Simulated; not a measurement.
# Ca₂Si: vibrational heat capacity

Ca₂Si (space group Fm3̄m, No. 225); a = 7.002 Å. The phonons behind the curve were computed with LDA by density-functional perturbation theory on 2 × 2 × 2 wavevectors (a plane-wave cutoff of 420 eV and 8 × 8 × 8 k-points), at the computed lattice constants.

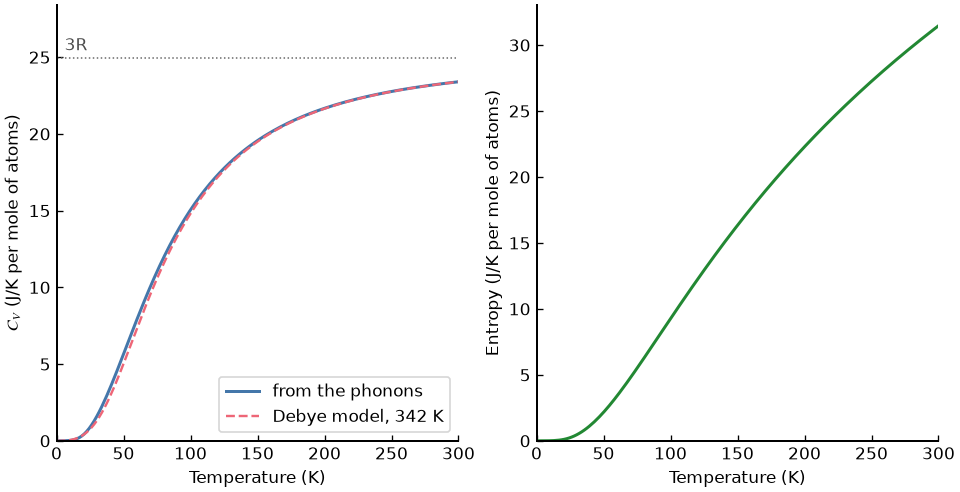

At 300 K the heat capacity is 23.4 J/K per mole of atoms, 94 % of the classical 3R = 24.9. It passes half of the classical value at 83 K. The highest phonon frequency is 286 cm⁻¹, which corresponds to 412 K: far below that temperature the stiffest modes are hardly excited. The dashed line is a Debye model with 342 K, taken from the second moment of the spectrum. It departs most near 51 K, where it is 0.6 J/K lower than the sum over the computed modes. The vibrational entropy at 300 K is 31.4 J/K per mole of atoms. All of this is harmonic, at constant volume.

The run says nothing on whether this crystal structure is the stable one.

Cost of the run (DFPT phonons, LDA, Ca2Si, 3 atoms, k-mesh 8×8×8, cutoff 420 eV, q-mesh 2×2×2): 25 s of wall time on 4 threads of Arm Neoverse V2, shared host.
